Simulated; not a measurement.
# Charge state −1 of Si_Ga in GaN (P6_3mc)

Aim: the structure, spin and electronic states of Si_Ga in GaN (P6_3mc) with charge −1. The model is a cell of 72 host atoms with 1 Ga taken out and 1 Si put in.

Main program and level: unnamed code; plane-wave PAW DFT, r2SCAN; relaxation and single points of a defect supercell at fixed charge in a uniform background.

## Step 1: Starting point

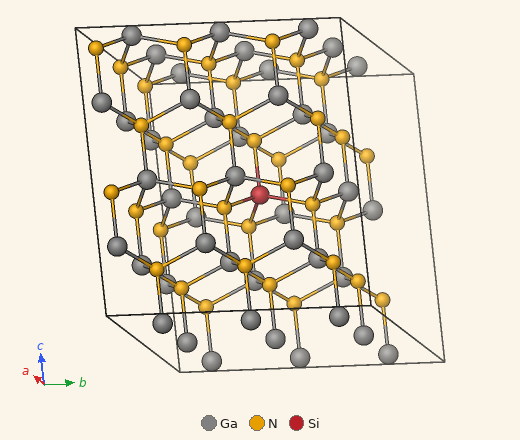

The cell as given, from a free direction (gallium grey, nitrogen orange, silicon red). Some periodic images of atoms are drawn too.

The cell holds 72 atoms: 35 Ga, 36 N and 1 Si. Cell: a = 9.550 Å, b = 9.550 Å, c = 10.368 Å, α = 90.0°, β = 90.0°, γ = 120.0°. It derives from GaN (space group P6_3mc). Nearest the centre at fractional (0.444, 0.556, 0.500): Si34 at 0.00 Å, N11 at 1.95 Å, N43 at 1.95 Å, N35 at 1.95 Å, N40 at 1.95 Å, Ga9 at 3.18 Å, Ga13 at 3.18 Å, Ga41 at 3.18 Å. The cell carries charge −1.

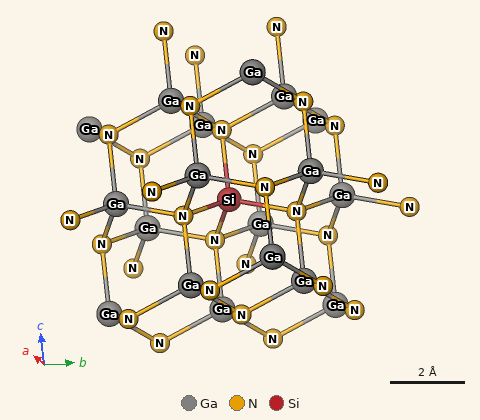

The atoms within 5 Å of the centre.

Structure file:

```xyz
72
Lattice="9.5498 0.0000 0.0000 -4.7749 8.2704 0.0000 0.0000 0.0000 10.3677" Properties=species:S:1:pos:R:3 pbc="T T T"
Ga    1.5916    0.9189    2.5873
Ga    0.0000    1.8379    5.1792
N     1.5916    0.9189    4.5405
N     0.0000    1.8379    1.9486
Ga    1.5916    0.9189    7.7711
Ga    0.0000    1.8379   10.3630
N     1.5916    0.9189    9.7243
N     0.0000    1.8379    7.1324
Ga    0.0000    3.6757    2.5873
Ga   -1.5916    4.5947    5.1792
N     0.0000    3.6757    4.5405
N    -1.5916    4.5947    1.9486
Ga    0.0000    3.6757    7.7711
Ga   -1.5916    4.5947   10.3630
N     0.0000    3.6757    9.7243
N    -1.5916    4.5947    7.1324
Ga   -1.5916    6.4325    2.5873
Ga   -3.1833    7.3515    5.1792
N    -1.5916    6.4325    4.5405
N    -3.1833    7.3515    1.9486
Ga   -1.5916    6.4325    7.7711
Ga   -3.1833    7.3515   10.3630
N    -1.5916    6.4325    9.7243
N    -3.1833    7.3515    7.1324
Ga    4.7749    0.9189    2.5873
Ga    3.1833    1.8379    5.1792
N     4.7749    0.9189    4.5405
N     3.1833    1.8379    1.9486
Ga    4.7749    0.9189    7.7711
Ga    3.1833    1.8379   10.3630
N     4.7749    0.9189    9.7243
N     3.1833    1.8379    7.1324
Ga    3.1833    3.6757    2.5873
Si    1.5916    4.5947    5.1792
N     3.1833    3.6757    4.5405
N     1.5916    4.5947    1.9486
Ga    3.1833    3.6757    7.7711
Ga    1.5916    4.5947   10.3630
N     3.1833    3.6757    9.7243
N     1.5916    4.5947    7.1324
Ga    1.5916    6.4325    2.5873
Ga    0.0000    7.3515    5.1792
N     1.5916    6.4325    4.5405
N     0.0000    7.3515    1.9486
Ga    1.5916    6.4325    7.7711
Ga    0.0000    7.3515   10.3630
N     1.5916    6.4325    9.7243
N     0.0000    7.3515    7.1324
Ga    7.9582    0.9189    2.5873
Ga    6.3665    1.8379    5.1792
N     7.9582    0.9189    4.5405
N     6.3665    1.8379    1.9486
Ga    7.9582    0.9189    7.7711
Ga    6.3665    1.8379   10.3630
N     7.9582    0.9189    9.7243
N     6.3665    1.8379    7.1324
Ga    6.3665    3.6757    2.5873
Ga    4.7749    4.5947    5.1792
N     6.3665    3.6757    4.5405
N     4.7749    4.5947    1.9486
Ga    6.3665    3.6757    7.7711
Ga    4.7749    4.5947   10.3630
N     6.3665    3.6757    9.7243
N     4.7749    4.5947    7.1324
Ga    4.7749    6.4325    2.5873
Ga    3.1833    7.3515    5.1792
N     4.7749    6.4325    4.5405
N     3.1833    7.3515    1.9486
Ga    4.7749    6.4325    7.7711
Ga    3.1833    7.3515   10.3630
N     4.7749    6.4325    9.7243
N     3.1833    7.3515    7.1324
```

Known beforehand: the electronic dielectric constant, (5.83, 5.83, 6.02), and the static one, (10.10, 10.10, 11.19), computed on the host (DFPT, PBEsol, on the r2SCAN cell), and a cell off the functional's own equilibrium shifts the ionic part.

The cell's shortest repeat is 9.5 Å.

## Step 2: Relaxation, r2SCAN

Random displacements of about 0.05 Å break the site symmetry at the start, so that the relaxation can reach a distorted minimum if there is one. Forces are taken at one point at (¼, ¼, ¼). The cell holds 1 electron more than the neutral one, with a uniform background that keeps it neutral on the whole.

Input file qm1.relax/input.yaml:

```yaml
crystal:
  lattice:
    - [9.54981763, 0.0, 0.0]
    - [-4.77490882, 8.27038467, 0.0]
    - [0.0, 0.0, 10.36766323]
  atoms:
    - { symbol: Ga, position: [0.22222222, 0.11111111, 0.24955312] }
    - { symbol: Ga, position: [0.11111111, 0.22222222, 0.49955312] }
    - { symbol: "N", position: [0.22222222, 0.11111111, 0.43794688] }
    - { symbol: "N", position: [0.11111111, 0.22222222, 0.18794688] }
    - { symbol: Ga, position: [0.22222222, 0.11111111, 0.74955312] }
    - { symbol: Ga, position: [0.11111111, 0.22222222, 0.99955312] }
    - { symbol: "N", position: [0.22222222, 0.11111111, 0.93794688] }
    - { symbol: "N", position: [0.11111111, 0.22222222, 0.68794688] }
    - { symbol: Ga, position: [0.22222222, 0.44444444, 0.24955312] }
    - { symbol: Ga, position: [0.11111111, 0.55555556, 0.49955312] }
    - { symbol: "N", position: [0.22222222, 0.44444444, 0.43794688] }
    - { symbol: "N", position: [0.11111111, 0.55555556, 0.18794688] }
    - { symbol: Ga, position: [0.22222222, 0.44444444, 0.74955312] }
    - { symbol: Ga, position: [0.11111111, 0.55555556, 0.99955312] }
    - { symbol: "N", position: [0.22222222, 0.44444444, 0.93794688] }
    - { symbol: "N", position: [0.11111111, 0.55555556, 0.68794688] }
    - { symbol: Ga, position: [0.22222222, 0.77777778, 0.24955312] }
    - { symbol: Ga, position: [0.11111111, 0.88888889, 0.49955312] }
    - { symbol: "N", position: [0.22222222, 0.77777778, 0.43794688] }
    - { symbol: "N", position: [0.11111111, 0.88888889, 0.18794688] }
    - { symbol: Ga, position: [0.22222222, 0.77777778, 0.74955312] }
    - { symbol: Ga, position: [0.11111111, 0.88888889, 0.99955312] }
    - { symbol: "N", position: [0.22222222, 0.77777778, 0.93794688] }
    - { symbol: "N", position: [0.11111111, 0.88888889, 0.68794688] }
    - { symbol: Ga, position: [0.55555556, 0.11111111, 0.24955312] }
    - { symbol: Ga, position: [0.44444444, 0.22222222, 0.49955312] }
    - { symbol: "N", position: [0.55555556, 0.11111111, 0.43794688] }
    - { symbol: "N", position: [0.44444444, 0.22222222, 0.18794688] }
    - { symbol: Ga, position: [0.55555556, 0.11111111, 0.74955312] }
    - { symbol: Ga, position: [0.44444444, 0.22222222, 0.99955312] }
    - { symbol: "N", position: [0.55555556, 0.11111111, 0.93794688] }
    - { symbol: "N", position: [0.44444444, 0.22222222, 0.68794688] }
    - { symbol: Ga, position: [0.55555556, 0.44444444, 0.24955312] }
    - { symbol: Si, position: [0.44444444, 0.55555556, 0.49955312] }
    - { symbol: "N", position: [0.55555556, 0.44444444, 0.43794688] }
    - { symbol: "N", position: [0.44444444, 0.55555556, 0.18794688] }
    - { symbol: Ga, position: [0.55555556, 0.44444444, 0.74955312] }
    - { symbol: Ga, position: [0.44444444, 0.55555556, 0.99955312] }
    - { symbol: "N", position: [0.55555556, 0.44444444, 0.93794688] }
    - { symbol: "N", position: [0.44444444, 0.55555556, 0.68794688] }
    - { symbol: Ga, position: [0.55555556, 0.77777778, 0.24955312] }
    - { symbol: Ga, position: [0.44444444, 0.88888889, 0.49955312] }
    - { symbol: "N", position: [0.55555556, 0.77777778, 0.43794688] }
    - { symbol: "N", position: [0.44444444, 0.88888889, 0.18794688] }
    - { symbol: Ga, position: [0.55555556, 0.77777778, 0.74955312] }
    - { symbol: Ga, position: [0.44444444, 0.88888889, 0.99955312] }
    - { symbol: "N", position: [0.55555556, 0.77777778, 0.93794688] }
    - { symbol: "N", position: [0.44444444, 0.88888889, 0.68794688] }
    - { symbol: Ga, position: [0.88888889, 0.11111111, 0.24955312] }
    - { symbol: Ga, position: [0.77777778, 0.22222222, 0.49955312] }
    - { symbol: "N", position: [0.88888889, 0.11111111, 0.43794688] }
    - { symbol: "N", position: [0.77777778, 0.22222222, 0.18794688] }
    - { symbol: Ga, position: [0.88888889, 0.11111111, 0.74955312] }
    - { symbol: Ga, position: [0.77777778, 0.22222222, 0.99955312] }
    - { symbol: "N", position: [0.88888889, 0.11111111, 0.93794688] }
    - { symbol: "N", position: [0.77777778, 0.22222222, 0.68794688] }
    - { symbol: Ga, position: [0.88888889, 0.44444444, 0.24955312] }
    - { symbol: Ga, position: [0.77777778, 0.55555556, 0.49955312] }
    - { symbol: "N", position: [0.88888889, 0.44444444, 0.43794688] }
    - { symbol: "N", position: [0.77777778, 0.55555556, 0.18794688] }
    - { symbol: Ga, position: [0.88888889, 0.44444444, 0.74955312] }
    - { symbol: Ga, position: [0.77777778, 0.55555556, 0.99955312] }
    - { symbol: "N", position: [0.88888889, 0.44444444, 0.93794688] }
    - { symbol: "N", position: [0.77777778, 0.55555556, 0.68794688] }
    - { symbol: Ga, position: [0.88888889, 0.77777778, 0.24955312] }
    - { symbol: Ga, position: [0.77777778, 0.88888889, 0.49955312] }
    - { symbol: "N", position: [0.88888889, 0.77777778, 0.43794688] }
    - { symbol: "N", position: [0.77777778, 0.88888889, 0.18794688] }
    - { symbol: Ga, position: [0.88888889, 0.77777778, 0.74955312] }
    - { symbol: Ga, position: [0.77777778, 0.88888889, 0.99955312] }
    - { symbol: "N", position: [0.88888889, 0.77777778, 0.93794688] }
    - { symbol: "N", position: [0.77777778, 0.88888889, 0.68794688] }
  host:
    repeats: [3, 3, 2]
    atoms:
      - { symbol: Ga, position: [0.66666667, 0.33333333, 0.49910624] }
      - { symbol: Ga, position: [0.33333333, 0.66666667, 0.99910624] }
      - { symbol: "N", position: [0.66666667, 0.33333333, 0.87589376] }
      - { symbol: "N", position: [0.33333333, 0.66666667, 0.37589376] }
total_charge: -1
basis:
  ecutwfc: 500
  xc_grid: 2
hamiltonian:
  xc: r2scan
  pseudopotentials: { kind: paw, paw: { folder: soft_1 } }
kpoints:
  mp_grid: { grid: [1, 1, 1], shift: [0.25, 0.25, 0.25] }
scf:
  occupations: { method: fixed }
  max_iter: 80
output:
  forces: true
  charged_corrections:
    epsilon: [5.83, 5.83, 6.02]
    static_epsilon: [10.1, 10.1, 11.19]
    defect_position: [0.444444, 0.555556, 0.499553]
relax:
  f_tol: 0.02
  max_steps: 80
  random_displacement: { amplitude: 0.05, seed: 8876 }
checkpoint:
  write: "../qm1.relax.run"
  compress: false
  write_wavefunctions: true
  write_every: 100000
```

Command:

```sh
> dft run input.yaml --threads 4 --pin off --max-ram 15073MiB --backend cpu --events-out ev --progress --plain --runs-dir out
```

Numbers of over 12 decimals in the logs are rounded to 6 here.

Log:

```text
[... repeated set-up lines and file paths are left out, and long positions are rounded to six places ...]
Engine: dft, aarch64-unknown-linux-gnu
Pseudopotentials: kind: paw
Pseudopotential: Ga, paw, valence charge 13, recommended cutoff 500 eV (meta_gga), soft_1/Ga.paw
Pseudopotential: N, paw, valence charge 5, recommended cutoff 500 eV (meta_gga), soft_1/N.paw
Pseudopotential: Si, paw, valence charge 4, recommended cutoff 500 eV (meta_gga), soft_1/Si.paw
Functional definition: r2SCAN
  parameter k0 = 0.174
  parameter k1 = 0.065
  parameter a1 = 4.9479
  exchange = r2scan_x(k0 = k0, k1 = k1, a1 = a1)
  correlation = r2scan_c
Crystal: 72 atoms, lattice volume = 818.845 Å³
Basis set: ecut = 500 eV, 20899 PW (Γ), exchange–correlation on 144×144×160 points (8 copies of the dense FFT grid, shifted against one another)
Bands: 392, of which v1, the nominal top of the filled ones, is band 320 counted from 1 (319 counted from 0)
Symmetry: 1 space group operations
k-points: 1
Non-local potential: Ga, projectors of the file, l = 0: 2, l = 1: 2, l = 2: 3, l = 3: 1
Non-local potential: N, projectors of the file, l = 0: 2, l = 1: 2, l = 2: 1
Non-local potential: Si, projectors of the file, l = 0: 2, l = 1: 2, l = 2: 1
PAW form: soft (Blöchl's): semilocal exchange-correlation on the pseudo side does not see the compensation charge
PAW frozen core: Ga, regenerated for the run's functional (the file was generated under x = pbe(κ = 0.804, μ = 0.219515), c = pbe(β = 0.066725))
PAW frozen core: N, regenerated for the run's functional (the file was generated under x = pbe(κ = 0.804, μ = 0.219515), c = pbe(β = 0.066725))
PAW frozen core: Si, regenerated for the run's functional (the file was generated under x = pbe(κ = 0.804, μ = 0.219515), c = pbe(β = 0.066725))
PAW one-centre angular grid: Ga, 590 points (default); XC on 160 Gauss nodes
PAW one-centre angular grid: N, 302 points (default); XC on 160 Gauss nodes
PAW one-centre angular grid: Si, 302 points (default); XC on 160 Gauss nodes
Initial density: superposition of atomic densities (chi_scale 0.1, normalization cell, long waves kept (reshape's long-wave potential 0.13 eV rms))
Initial wavefunctions: pseudopotential atomic-orbital guess
Functional: x = r2scan, c = r2scan; τ floored in thin density (d = 2e-4 eV/Å³)
SCF iter   1: F=—  HF=-147200.215898 eV  |F-HF|=—  |Δ(HF+E_count)|=         —  Δρ=1.11e-1  dr2=8.91e1  dr2_τ=1.04e1  ethr=3.10e-3  ⟨swp⟩=4.0  Hψ=1031  notcnv=0  defer=69
preconditioner: auto → Resta (q_TF=auto, 2.619 Å⁻¹)  ε∞=4.4  [insulator: Δε(μ)=0.821 eV  Ē_g=17.724 eV  n_scr=236 (ndim 8)  ℏωp=32.8 eV  f_vac=0.000  ε∞_Penn≈4.4]
SCF iter   2: F=—  HF=-147182.374937 eV  |F-HF|=—  |Δ(HF+E_count)|=    1.78e1  Δρ=4.95e-2  dr2=1.16e1  dr2_τ=1.36e0  ethr=3.10e-3  ⟨swp⟩=3.0  Hψ=754  notcnv=0  defer=70
SCF iter   3: F=—  HF=-147183.801875 eV  |F-HF|=—  |Δ(HF+E_count)|=    1.43e0  Δρ=1.78e-2  dr2=1.87e0  dr2_τ=1.25e-1  ethr=1.81e-3  ⟨swp⟩=3.0  Hψ=442  notcnv=0  defer=68
SCF iter   4: F=—  HF=-147183.759302 eV  |F-HF|=—  |Δ(HF+E_count)|=   4.26e-2  Δρ=3.10e-3  dr2=6.70e-2  dr2_τ=5.12e-3  ethr=2.92e-4  ⟨swp⟩=2.0  Hψ=437  notcnv=0  defer=69
SCF iter   5: F=—  HF=-147183.794347 eV  |F-HF|=—  |Δ(HF+E_count)|=   3.50e-2  Δρ=2.37e-3  dr2=2.53e-2  dr2_τ=1.02e-3  ethr=1.05e-5  ⟨swp⟩=3.0  Hψ=649  notcnv=0  defer=70
SCF iter   6: F=—  HF=-147183.779429 eV  |F-HF|=—  |Δ(HF+E_count)|=   1.49e-2  Δρ=3.29e-4  dr2=1.15e-3  dr2_τ=5.44e-5  ethr=3.95e-6  ⟨swp⟩=2.0  Hψ=647  notcnv=0  defer=70
SCF iter   7: F=—  HF=-147183.780004 eV  |F-HF|=—  |Δ(HF+E_count)|=   5.75e-4  Δρ=1.26e-4  dr2=1.16e-4  dr2_τ=1.55e-5  ethr=1.80e-7  ⟨swp⟩=2.0  Hψ=703  notcnv=0  defer=69
SCF iter   8: F=—  HF=-147183.780049 eV  |F-HF|=—  |Δ(HF+E_count)|=   4.56e-5  Δρ=5.85e-5  dr2=2.71e-5  dr2_τ=3.24e-6  ethr=1.82e-8  ⟨swp⟩=2.0  Hψ=645  notcnv=0  defer=69
SCF iter   9: F=-147183.780057 eV  HF=-147183.780057 eV  |F-HF|=1.02e-7  |Δ(HF+E_count)|=   7.74e-6  Δρ=1.52e-5  dr2=1.86e-6  dr2_τ=1.10e-7  ethr=1.56e-9  ⟨swp⟩=4.0  Hψ=1145  notcnv=0
SCF 1 converged in 9 iterations: F = -147183.780057 eV  dr2 = 1.86e-6
  greatest PAW one-centre occupation: 0.994 electrons in one spin orbital (limit 2), on the Ga atom at site 24 (counted from 0), in its partial waves of l = 2
relax step   1: F+E_penalty+E_count = -147183.78005714 eV  Δ(F+E_penalty+E_count) = +0.000e0 eV  max|allowed force component| = 2.872e0 eV/Å  Δτ_max = 0.0000 Å  (9 SCF iters, dr2 threshold 1.00e-5 eV, accepted)
[...]
relax step   2: F+E_penalty+E_count = -147185.54755250 eV  Δ(F+E_penalty+E_count) = -1.767e0 eV  max|allowed force component| = 2.049e0 eV/Å  Δτ_max = 0.0966 Å  (6 SCF iters, dr2 threshold 1.00e-4 eV, accepted)
relax step   3: F+E_penalty+E_count = -147186.35474360 eV  Δ(F+E_penalty+E_count) = -8.072e-1 eV  max|allowed force component| = 5.827e-1 eV/Å  Δτ_max = 0.0793 Å  (6 SCF iters, dr2 threshold 1.00e-4 eV, accepted)
relax step   4: F+E_penalty+E_count = -147186.38374218 eV  Δ(F+E_penalty+E_count) = -2.900e-2 eV  max|allowed force component| = 3.559e-1 eV/Å  Δτ_max = 0.0411 Å  (5 SCF iters, dr2 threshold 2.75e-5 eV, accepted)
relax step   5: F+E_penalty+E_count = -147186.39309124 eV  Δ(F+E_penalty+E_count) = -9.349e-3 eV  max|allowed force component| = 7.790e-2 eV/Å  Δτ_max = 0.0404 Å  (5 SCF iters, dr2 threshold 1.02e-5 eV, accepted)
[...]
relax step   6: F+E_penalty+E_count = -147186.39390576 eV  Δ(F+E_penalty+E_count) = -8.145e-4 eV  max|allowed force component| = 3.703e-3 eV/Å  Δτ_max = 0.0076 Å  (6 SCF iters, accepted)
NSCF: frozen V_eff on 1 k-points
the band table was solved once a step of the walk had ended and its energy, with any forces and stress, was formed, with the checks that follow a solve (1500 applications of the Hamiltonian). They found nothing against the state; [...]
iter 1 solved again at ethr=3.58e-12 eV; its pass at ethr=3.10e-3 eV (dr2=2.29e-8 eV) is discarded
SCF iter   1: F=—  HF=-147186.393906 eV  |F-HF|=—  |Δ(HF+E_count)|=         —  Δρ=1.93e-6  dr2=2.28e-8  dr2_τ=1.56e-9  ethr=3.58e-12  ⟨swp⟩=3.0  Hψ=1421  notcnv=0
SCF iter   2: F=-147186.393906 eV  HF=-147186.393906 eV  |F-HF|=3.14e-9  |Δ(HF+E_count)|=   7.71e-9  Δρ=7.95e-7  dr2=4.14e-9  dr2_τ=3.67e-10  ethr=3.57e-12  ⟨swp⟩=3.0  Hψ=1036  notcnv=0
SCF 7 converged in 2 iterations: F = -147186.393906 eV  dr2 = 4.14e-9
NSCF: frozen V_eff on 1 k-points
the band table was solved once a step of the walk had ended and its energy, with any forces and stress, was formed, with the checks that follow a solve (1122 applications of the Hamiltonian). They found nothing against the state; [...]
SCF converged after 2 iterations
Free energy (F): -147186.393906 eV
Harris-Foulkes:  -147186.393906 eV  (|F-HF|=3.14e-9)
Internal energy: -147186.393906 eV  (E = F + TS)
E sigma→0 (E₀):  -147186.393906 eV
Fermi energy:    13.182583 eV
--- Per-component energies (eV) ---
  E_band       = -526.723170
  E_kinetic    = 8609.829506
  E_local      = -50365.285922  (includes V_loc(G=0)·N_el)
  E_nonlocal   = -1803.183016
  E_hartree    = 31821.263362
  E_xc         = -4182.295558
  E_vxc        = -5058.487533  (∫ρ·V_xc dr)
  E_paw        = -75587.659670  (= ΣΔE_a)
  E_vpaw       = -15828.075518  (= ΣTr[D̂ρ^β])
  E_aug_tail   = 0.000820  (compensation charges beyond the density's cutoff)
  E_vtau       = 275.951008  (kinetic-family band-sum trace: ∫τ·v_τ [+ j·A + Jᵃ·Aᵃ] dr)
  E_ewald      = -55655.065375
  E_core_change = -23.998053  (= ΣΔE_core)
  E_smearing   = -0.000000  (= −TS)
  E_closure    = 0.000000  (closes the sum)
  E_deformation_potential = -18.031614  (in the stress; not in F)
  Σ components = -147186.393906   (vs F -147186.393906, Δ=0.00e0)
--- Forces (eV/Å), atoms counted from 1 ---
  atom   1  Ga     0.00078184     0.00017153     0.00014094
  atom   2  Ga     0.00368754     0.00148671     0.00121756
  [... 6 atoms left out ...]
  atom   9  Ga     0.00177069    -0.00050902     0.00015503
  [... 1 atom left out ...]
  atom  11  N     -0.00062885     0.00044697     0.00239590
  [... 1 atom left out ...]
  atom  13  Ga     0.00131066     0.00105356    -0.00055980
  [... 19 atoms left out ...]
  atom  33  Ga     0.00173934    -0.00072088    -0.00185173
  atom  34  Si     0.00090277    -0.00018471     0.00060909
  atom  35  N      0.00131594    -0.00080015     0.00038564
  [... 4 atoms left out ...]
  atom  40  N     -0.00191292     0.00013698    -0.00159356
  atom  41  Ga     0.00136784    -0.00078597    -0.00043825
  [... 1 atom left out ...]
  atom  43  N     -0.00137077     0.00043979     0.00166541
  [... 1 atom left out ...]
  atom  45  Ga     0.00103829    -0.00025992    -0.00088461
  [... 27 atoms left out ...]
  max |Σ_I F_I| component: 3.57e-3 eV/Å
--- Charged-cell corrections in eV (Makov–Payne, q = -1.000 e, ε = [10.100, 10.100, 11.190]) ---
  F (periodic)     = -147186.393906  (uncorrected; the corrections below are reported, never added to it)
  E_corr1          = +0.209877  (monopole, q²α_M/2ε̄L, of the cell on which ε is isotropic)
  F Makov-Payne    = -147186.184029  (F + E_corr1; no measured alignment; for a localised charge, not one spread in a band: unchecked)
  no potential alignment in this run, which stands beside a crystal: run the host's input off dft write-host-input, and read the two finished runs by dft place-levels (neither reads a slab, a wire or a sheet, whose cell leaves a vacuum)
--- Band table (eV) ---
  k-point 0: bands = ["-7.5806", "-7.0633", "-6.9189", "-6.8875", [... 384 left out ...] "18.5300", "18.6719", "18.7360", "18.8293"]
--- Relaxed structure (6 steps of the walk, 6 accepted, 0 SCFs on fresh bases) ---
  F+E_penalty+E_count = -147186.39390576 eV   max|allowed force component| = 3.703e-3 eV/Å
  atoms:
    - { symbol: Ga, position: [0.221971, 0.111758, 0.249854] }
    - { symbol: Ga, position: [0.111917, 0.222257, 0.500598] }
    [... 6 atoms left out ...]
    - { symbol: Ga, position: [0.224241, 0.446295, 0.249725] }
    [... 1 atom left out ...]
    - { symbol: N, position: [0.241136, 0.454661, 0.443197] }
    [... 1 atom left out ...]
    - { symbol: Ga, position: [0.221157, 0.444589, 0.747708] }
    [... 19 atoms left out ...]
    - { symbol: Ga, position: [0.554230, 0.446138, 0.249783] }
    - { symbol: Si, position: [0.444336, 0.556019, 0.499928] }
    - { symbol: N, position: [0.546418, 0.454213, 0.443461] }
    [... 4 atoms left out ...]
    - { symbol: N, position: [0.444198, 0.556336, 0.672156] }
    - { symbol: Ga, position: [0.554131, 0.776319, 0.249735] }
    [... 1 atom left out ...]
    - { symbol: N, position: [0.545726, 0.759184, 0.443283] }
    [... 1 atom left out ...]
    - { symbol: Ga, position: [0.555649, 0.779078, 0.747718] }
    [... 27 atoms left out ...]
```

Wall time 2.6 min (4 threads of Arm Neoverse V2, shared host); peak memory 2.8 GiB; 10 min of CPU time.

[end of part 1 of 2]

[Logs are printed without paths, hosts, clocks, repeated set-up lines and the standing remarks that a program may print on its own settings, such as how far it seeks lower states.]

[Hosts, paths, dates, database ids (printed as entryN), source tags and the programs' standing remarks are cut or masked in the printed files.]

[A defect's name tells the site on which it was built; relaxed atoms can leave that site.]

[For some hosts the program warned that the k-mesh of the response run may be too coarse for force constants and the static dielectric constant; such warnings are not shown here.]
